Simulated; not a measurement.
**Geometry relaxation, with input and output: InH5O3**

- system: InH5O3
- method: RKS PBE0-D4/def2-SVP

The input holds or restrains some coordinates. Forces given for the steps count only the free coordinates.

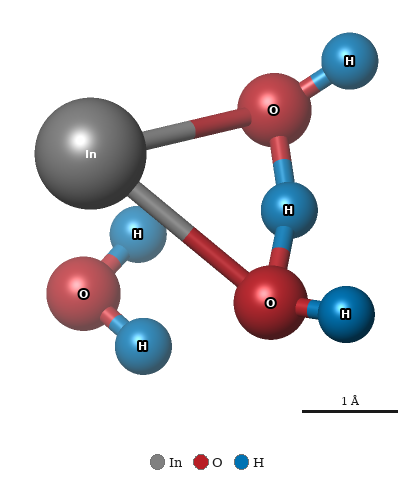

*The input geometry (ball-and-stick view, seen at a tilt). Sticks mark near contacts.*

## Summary

| quantity | value |
| --- | --- |
| outcome | converged under the restraints of the input |
| total energy | −11386.7897 eV |
| mean-field energy | −11386.6543 eV |
| dispersion energy | −0.1354 eV |
| SCF solution under orbital rotations | stable |
| largest force (length of the vector) at the end, held atoms and coordinates included | 0.382 eV/Å |
| dipole moment | 2.43 D |
| hardware | 4 threads of Arm Neoverse V2, 23 GiB of memory available, shared host |
| wall time | 9.5 s (CPU time 32 s) |
| peak memory | 0.2 GiB |

## The input
```yaml
crystal:
  periodic: [false, false, false]
  atoms:
    - {symbol: In, position_ang: [1.143300, 0.771900, 1.276700]}
    - {symbol: O, position_ang: [-0.309700, 1.154700, -0.674300]}
    - {symbol: O, position_ang: [-0.846100, -0.600900, 0.921800]}
    - {symbol: O, position_ang: [1.576000, -0.943900, -0.574300]}
    - {symbol: H, position_ang: [-0.738200, 0.245200, 0.031000]}
    - {symbol: H, position_ang: [1.101800, -0.317800, -1.138600]}
    - {symbol: H, position_ang: [-1.048400, 1.730600, -0.864600]}
    - {symbol: H, position_ang: [-1.742300, -0.545200, 1.248600]}
    - {symbol: H, position_ang: [0.863700, -1.494400, -0.226300]}
basis:
  gaussian: {orbitals: def2-SVP}
hamiltonian: {xc: pbe0, dispersion: d4}
relax: {f_tol: 0.04, max_steps: 150, escape_saddle: false, constraints: [{distance: [0, 5]}, {distance: [1, 4]}, {distance: [0, 1]}, {distance: [4, 5]}]}
```

Launched with:
```bash
dft run in.yaml --threads 4 --pin off --events-out ev --progress --plain --max-ram 9574MiB
```

## Output
```
Functional definition: PBE0
  name "PBE0"
  cite "Adamo & Barone, J. Chem. Phys. 110, 6158 (1999) doi:10.1063/1.478522"
  cite "Perdew, Burke & Ernzerhof, Phys. Rev. Lett. 77, 3865 (1996) doi:10.1103/PhysRevLett.77.3865"
  parent pbe
  parameter a = 0.25
  parameter kappa = 0.804
  parameter beta = 0.06672455060314922
  exchange = (1 - a)*pbe_x(kappa = kappa, mu = beta*pi^2/3) + a*exact_x
  correlation = pbe_c(beta = beta)
1067 factors; integrals over basis functions are off by at most 3.2e-4 eV
mean field evaluation 1: about -11376.2674 eV, gradient 7.6e1 eV
mean field evaluation 2: about -11345.1841 eV, gradient 1.4e2 eV
mean field evaluation 4: about -11386.3010 eV, gradient 9.4e0 eV
mean field evaluation 8: about -11386.4510 eV, gradient 2.5e-1 eV
mean field -11386.45107458 eV, -418.4443589770 hartree, gradient 3.4e-5 eV, S^2 0.000000; 0 other end points of the search recorded, 0 dependent functions left out
the calculation of the forces begins
reference -11386.45110352 eV, -418.4443600407 hartree; 25, 25 occupied and 68, 68 virtual orbitals, 1067 factors
relax step   1: F+E_penalty+E_count = -11386.58531728 eV  Δ(F+E_penalty+E_count) = +0.000e0 eV  max|allowed force component| = 1.004e0 eV/Å  Δτ_max = 0.0000 Å  (25 SCF iters, accepted)
  distance In 0 - H 5 held at 2.650065 Å   reaction = -3.8924e-1 eV/Å
  distance O 1 - H 4 held at 1.228109 Å   reaction = +3.5784e-1 eV/Å
  distance In 0 - O 1 held at 2.462549 Å   reaction = +6.4910e-1 eV/Å
  distance H 4 - H 5 held at 2.251784 Å   reaction = +3.8434e-2 eV/Å
these checks for a lower state are left out or cut short: starts, cluster_reference, orbital_swaps, neighbouring_geometries, increment
1067 factors; integrals over basis functions are off by at most 4.3e-4 eV
mean field evaluation 16: about -11385.9159 eV, gradient 1.5e1 eV
mean field -11386.55490926 eV, -418.4481748313 hartree, gradient 2.3e-5 eV, S^2 0.000000; 0 other end points of the search recorded, 0 dependent functions left out
the calculation of the forces begins
reference -11386.55493818 eV, -418.4481758939 hartree; 25, 25 occupied and 68, 68 virtual orbitals, 1067 factors
relax step   2: F+E_penalty+E_count = -11386.69029118 eV  Δ(F+E_penalty+E_count) = -1.050e-1 eV  max|allowed force component| = 9.551e-1 eV/Å  Δτ_max = 0.1952 Å  (30 SCF iters, accepted)
  distance In 0 - H 5 held at 2.650065 Å   reaction = +1.6504e-1 eV/Å
  distance O 1 - H 4 held at 1.228109 Å   reaction = +1.9155e-1 eV/Å
  distance In 0 - O 1 held at 2.462549 Å   reaction = +3.1315e-3 eV/Å
  distance H 4 - H 5 held at 2.251784 Å   reaction = +1.9131e-1 eV/Å
these checks for a lower state are left out or cut short: starts, cluster_reference, orbital_swaps, neighbouring_geometries, increment
1067 factors; integrals over basis functions are off by at most 4.2e-4 eV
mean field -11386.59957595 eV, -418.4498163018 hartree, gradient 1.3e-5 eV, S^2 0.000000; 0 other end points of the search recorded, 0 dependent functions left out
the calculation of the forces begins
reference -11386.59960470 eV, -418.4498173583 hartree; 25, 25 occupied and 68, 68 virtual orbitals, 1067 factors
relax step   3: F+E_penalty+E_count = -11386.73446396 eV  Δ(F+E_penalty+E_count) = -4.417e-2 eV  max|allowed force component| = 1.195e0 eV/Å  Δτ_max = 0.1673 Å  (28 SCF iters, accepted)
  distance In 0 - H 5 held at 2.650065 Å   reaction = -2.5029e-2 eV/Å
  distance O 1 - H 4 held at 1.228109 Å   reaction = +3.1327e-1 eV/Å
  distance In 0 - O 1 held at 2.462549 Å   reaction = +1.1829e-1 eV/Å
  distance H 4 - H 5 held at 2.251784 Å   reaction = +1.5392e-1 eV/Å
these checks for a lower state are left out or cut short: starts, cluster_reference, orbital_swaps, neighbouring_geometries, increment
1067 factors; integrals over basis functions are off by at most 4.1e-4 eV
mean field evaluation 32: about -11386.6383 eV, gradient 2.7e-4 eV
mean field -11386.63825958 eV, -418.4512378988 hartree, gradient 1.0e-5 eV, S^2 0.000000; 0 other end points of the search recorded, 0 dependent functions left out
the calculation of the forces begins
reference -11386.63828820 eV, -418.4512389507 hartree; 25, 25 occupied and 68, 68 virtual orbitals, 1067 factors
relax step   4: F+E_penalty+E_count = -11386.77326171 eV  Δ(F+E_penalty+E_count) = -3.880e-2 eV  max|allowed force component| = 3.162e-1 eV/Å  Δτ_max = 0.1302 Å  (29 SCF iters, accepted)
  distance In 0 - H 5 held at 2.650065 Å   reaction = -3.2561e-2 eV/Å
  distance O 1 - H 4 held at 1.228109 Å   reaction = +1.3083e-1 eV/Å
  distance In 0 - O 1 held at 2.462549 Å   reaction = +3.3298e-1 eV/Å
  distance H 4 - H 5 held at 2.251784 Å   reaction = -1.1101e-1 eV/Å
these checks for a lower state are left out or cut short: starts, cluster_reference, orbital_swaps, neighbouring_geometries, increment
1067 factors; integrals over basis functions are off by at most 4.1e-4 eV
mean field -11386.65108840 eV, -418.4517093492 hartree, gradient 2.5e-5 eV, S^2 0.000000; 0 other end points of the search recorded, 0 dependent functions left out
the calculation of the forces begins
reference -11386.65111705 eV, -418.4517104023 hartree; 25, 25 occupied and 68, 68 virtual orbitals, 1067 factors
relax step   5: F+E_penalty+E_count = -11386.78633716 eV  Δ(F+E_penalty+E_count) = -1.308e-2 eV  max|allowed force component| = 1.927e-1 eV/Å  Δτ_max = 0.0359 Å  (25 SCF iters, accepted)
  distance In 0 - H 5 held at 2.650065 Å   reaction = -8.1185e-3 eV/Å
  distance O 1 - H 4 held at 1.228109 Å   reaction = +1.2345e-1 eV/Å
  distance In 0 - O 1 held at 2.462549 Å   reaction = +2.7188e-1 eV/Å
  distance H 4 - H 5 held at 2.251784 Å   reaction = +4.0750e-2 eV/Å
these checks for a lower state are left out or cut short: starts, cluster_reference, orbital_swaps, neighbouring_geometries, increment
1067 factors; integrals over basis functions are off by at most 4.1e-4 eV
mean field -11386.65198684 eV, -418.4517423666 hartree, gradient 2.5e-5 eV, S^2 0.000000; 0 other end points of the search recorded, 0 dependent functions left out
the calculation of the forces begins
reference -11386.65201543 eV, -418.4517434172 hartree; 25, 25 occupied and 68, 68 virtual orbitals, 1067 factors
relax step   6: F+E_penalty+E_count = -11386.78737381 eV  Δ(F+E_penalty+E_count) = -1.037e-3 eV  max|allowed force component| = 1.481e-1 eV/Å  Δτ_max = 0.0676 Å  (25 SCF iters, accepted)
  distance In 0 - H 5 held at 2.650065 Å   reaction = -2.5783e-2 eV/Å
  distance O 1 - H 4 held at 1.228109 Å   reaction = +2.7374e-1 eV/Å
  distance In 0 - O 1 held at 2.462549 Å   reaction = +2.7528e-1 eV/Å
  distance H 4 - H 5 held at 2.251784 Å   reaction = +8.1312e-2 eV/Å
these checks for a lower state are left out or cut short: starts, cluster_reference, orbital_swaps, neighbouring_geometries, increment
1067 factors; integrals over basis functions are off by at most 4.1e-4 eV
mean field -11386.65429731 eV, -418.4518272748 hartree, gradient 2.6e-5 eV, S^2 0.000000; 0 other end points of the search recorded, 0 dependent functions left out
the calculation of the forces begins
reference -11386.65432592 eV, -418.4518283261 hartree; 25, 25 occupied and 68, 68 virtual orbitals, 1067 factors
relax step   7: F+E_penalty+E_count = -11386.78970273 eV  Δ(F+E_penalty+E_count) = -2.329e-3 eV  max|allowed force component| = 1.972e-2 eV/Å  Δτ_max = 0.0275 Å  (25 SCF iters, accepted)
  distance In 0 - H 5 held at 2.650065 Å   reaction = -2.4528e-2 eV/Å
  distance O 1 - H 4 held at 1.228109 Å   reaction = +1.8145e-1 eV/Å
  distance In 0 - O 1 held at 2.462549 Å   reaction = +2.8162e-1 eV/Å
  distance H 4 - H 5 held at 2.251784 Å   reaction = +9.7414e-2 eV/Å
1067 factors; integrals over basis functions are off by at most 4.1e-4 eV
mean field evaluation 64: about -11386.6543 eV, gradient 1.1e-3 eV
```

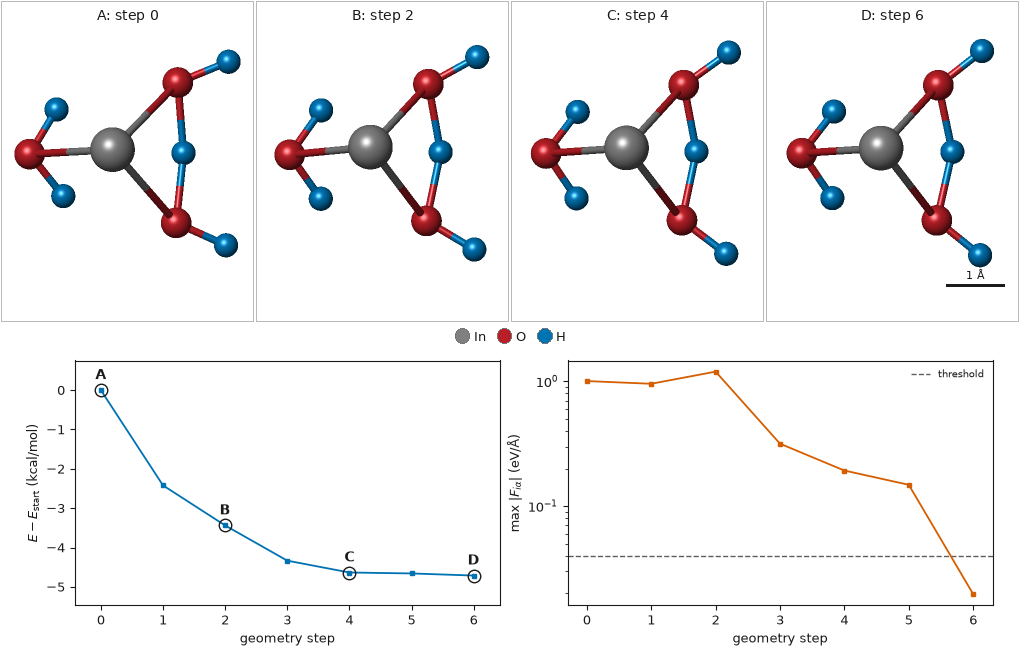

*Frames of the restrained relaxation (ball-and-stick view, seen on its broad side) above the curves, on which the letters mark them (the first geometry is step 0 here and step 1 in the log).*

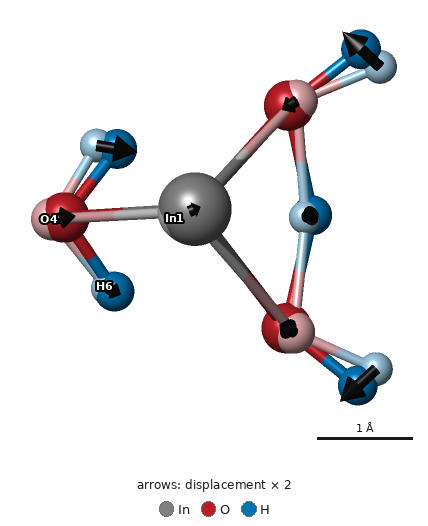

*Start (faint) and end (solid) with the displacements as black arrows, magnified 2 times (ball-and-stick view, seen on its broad side). The two geometries are laid on each other by the best rigid fit.*

After 6 geometry steps the energy has fallen by 4.71 kcal/mol. Largest force component: 1 eV/Å at the start, 0.02 eV/Å at the end. H8 moves most after the best rigid fit: 0.28 Å. By element the largest moves are H 0.28 Å, O 0.13 Å, In 0.07 Å. Among the contacts that change: In1–O3 2.443 → 2.366 Å, In1–O4 2.561 → 2.502 Å, O3–H5 1.233 → 1.196 Å, O4–H6 0.967 → 0.979 Å. Among the angles that change: O2–H5–O3 162.4° → 150.3°, H5–O3–H8 106.8° → 115.7°, In1–O2–H7 135.0° → 127.5°. (Atoms are counted from 1 in the order of the input.)

```
mean field -11386.65429731 eV, -418.4518272748 hartree, gradient 2.6e-5 eV, S^2 0.000000; 1 other end points of the search recorded, 0 dependent functions left out
the calculation of the forces begins
reference -11386.65432592 eV, -418.4518283261 hartree; 25, 25 occupied and 68, 68 virtual orbitals, 1067 factors
Total energy: -11386.78973134 eV, -418.4568043835 hartree
Atom 0 at     1.079227     0.783419     1.307613 Å, force    -0.158417     0.036867    -0.208594 eV/Å
Atom 1 at    -0.288020     1.044280    -0.723823 Å, force     0.065368    -0.147055     0.345939 eV/Å
Atom 2 at    -0.777761    -0.613029     0.858373 Å, force    -0.014659     0.008758     0.006023 eV/Å
Atom 3 at     1.476577    -0.884173    -0.514460 Å, force     0.018230     0.013381    -0.014866 eV/Å
Atom 4 at    -0.835776     0.212550    -0.005186 Å, force     0.161528     0.100279    -0.150338 eV/Å
Atom 5 at     1.057802    -0.250752    -1.132238 Å, force    -0.085514     0.012676     0.025315 eV/Å
Atom 6 at    -0.823198     1.803105    -0.976071 Å, force     0.010542    -0.014705     0.000365 eV/Å
Atom 7 at    -1.579098    -0.729838     1.378736 Å, force     0.019724     0.004141    -0.018342 eV/Å
Atom 8 at     0.690347    -1.365360    -0.192944 Å, force    -0.016801    -0.014342     0.014497 eV/Å
Dipole moment:    -0.448627     0.188521     0.139370 e Å
```

## Trajectory as extended XYZ (Å, eV, eV/Å), 7 frames, from step=1 to step=7
```
9
Properties=species:S:1:pos:R:3:forces:R:3 step=1 energy=-11386.58532
In    1.1433    0.7719    1.2767   -0.3217   0.0861   0.0444
O    -0.3097    1.1547   -0.6743    0.5008  -1.1190   0.6707
O    -0.8461   -0.6009    0.9218    1.0041   0.5290  -0.8265
O     1.5760   -0.9439   -0.5743    0.2704   0.1897   0.3061
H    -0.7382    0.2452    0.0310   -0.2796  -0.0583  -0.1202
H     1.1018   -0.3178   -1.1386   -0.3540   0.2019  -0.3623
H    -1.0484    1.7306   -0.8646   -0.1421   0.3659  -0.0734
H    -1.7423   -0.5452    1.2486   -0.2833  -0.0016   0.3178
H     0.8637   -1.4944   -0.2263   -0.3946  -0.1938   0.0433
9
Properties=species:S:1:pos:R:3:forces:R:3 step=2 energy=-11386.69029
In    1.0762    0.8077    1.3082   -0.3080  -0.1643  -0.2071
O    -0.2728    1.0458   -0.7382   -0.7675   0.3628   0.3800
O    -0.7674   -0.6497    0.8558   -0.9551   0.5063   0.3831
O     1.4763   -0.8702   -0.4508   -0.6359  -0.3958  -0.4899
H    -0.7942    0.1937   -0.0238    0.4652  -0.1172  -0.1212
H     1.1212   -0.2431   -1.1242    0.0139  -0.2781   0.3226
H    -0.9275    1.7582   -0.8871    0.6617  -0.4711   0.0009
H    -1.6012   -0.5785    1.3690    0.7676  -0.2030  -0.3961
H     0.6895   -1.4637   -0.3089    0.7582   0.7603   0.1277
9
Properties=species:S:1:pos:R:3:forces:R:3 step=3 energy=-11386.73446
In    1.0733    0.7428    1.2894   -0.0870   0.1998  -0.0636
O    -0.2864    1.0390   -0.7422   -0.3564  -0.0272   0.4729
O    -0.7923   -0.6405    0.8531   -0.3057   0.2522  -0.0301
O     1.5245   -0.8677   -0.5242   -1.1951  -0.5248   0.3207
H    -0.8149    0.1941   -0.0245    0.3671   0.0134  -0.2204
H     1.0737   -0.2667   -1.1609    0.0424  -0.1638   0.2145
H    -0.8959    1.7808   -0.8731    0.2994  -0.1771  -0.0716
H    -1.6217   -0.5949    1.3517    0.3030  -0.1725  -0.0541
H     0.7399   -1.3866   -0.1692    0.9323   0.6001  -0.5683
9
Properties=species:S:1:pos:R:3:forces:R:3 step=4 energy=-11386.77326
In    1.0539    0.7688    1.3061   -0.0948   0.1229  -0.1671
O    -0.3045    1.0369   -0.7304    0.4030  -0.1842   0.2898
O    -0.7992   -0.6140    0.8478    0.3162  -0.2416   0.1077
O     1.4914   -0.8751   -0.5063   -0.1567  -0.0820  -0.0347
H    -0.8214    0.1905   -0.0060   -0.2851   0.2758  -0.1973
H     1.0734   -0.2572   -1.1372   -0.0254   0.1702  -0.0642
H    -0.8181    1.8136   -0.9660   -0.0875  -0.0006   0.0057
H    -1.5717   -0.6995    1.4111   -0.1462   0.0404  -0.0411
H     0.6962   -1.3640   -0.2191    0.0766  -0.1009   0.1012
9
Properties=species:S:1:pos:R:3:forces:R:3 step=5 energy=-11386.78634
In    1.0700    0.7787    1.3061   -0.1576   0.0436  -0.2048
O    -0.2935    1.0384   -0.7280    0.1107  -0.0524   0.3017
O    -0.7895   -0.6192    0.8523   -0.0108  -0.0509   0.1175
O     1.4927   -0.8825   -0.5148   -0.1927  -0.0336   0.0062
H    -0.8250    0.1973   -0.0081    0.0347   0.1231  -0.1537
H     1.0718   -0.2523   -1.1352   -0.0520   0.0122   0.0271
H    -0.8417    1.7998   -0.9480    0.0616  -0.0741  -0.0031
H    -1.5902   -0.6816    1.3861    0.0798  -0.0099  -0.0804
H     0.7055   -1.3784   -0.2103    0.1263   0.0421  -0.0103
9
Properties=species:S:1:pos:R:3:forces:R:3 step=6 energy=-11386.78737
In    1.0851    0.7811    1.3061   -0.1570   0.0430  -0.1738
O    -0.2811    1.0440   -0.7257    0.0012  -0.2732   0.4247
O    -0.7752   -0.6179    0.8702    0.0165   0.1366  -0.1481
O     1.4678   -0.8803   -0.5117   -0.0123  -0.0092  -0.0286
H    -0.8326    0.2135   -0.0085    0.1997   0.1185  -0.1246
H     1.0612   -0.2452   -1.1370   -0.0747  -0.0186   0.0587
H    -0.8160    1.7995   -0.9868   -0.0185  -0.0025   0.0115
H    -1.5805   -0.7484    1.3812    0.0249   0.0134  -0.0172
H     0.6713   -1.3462   -0.1878    0.0202  -0.0081  -0.0026
9
Properties=species:S:1:pos:R:3:forces:R:3 step=7 energy=-11386.78970
In    1.0792    0.7834    1.3076   -0.1584   0.0369  -0.2086
O    -0.2880    1.0443   -0.7238    0.0654  -0.1471   0.3459
O    -0.7778   -0.6130    0.8584   -0.0147   0.0088   0.0060
O     1.4766   -0.8842   -0.5145    0.0182   0.0134  -0.0149
H    -0.8358    0.2125   -0.0052    0.1615   0.1003  -0.1503
H     1.0578   -0.2508   -1.1322   -0.0855   0.0127   0.0253
H    -0.8232    1.8031   -0.9761    0.0105  -0.0147   0.0004
H    -1.5791   -0.7298    1.3787    0.0197   0.0041  -0.0183
H     0.6903   -1.3654   -0.1929   -0.0168  -0.0143   0.0145
```
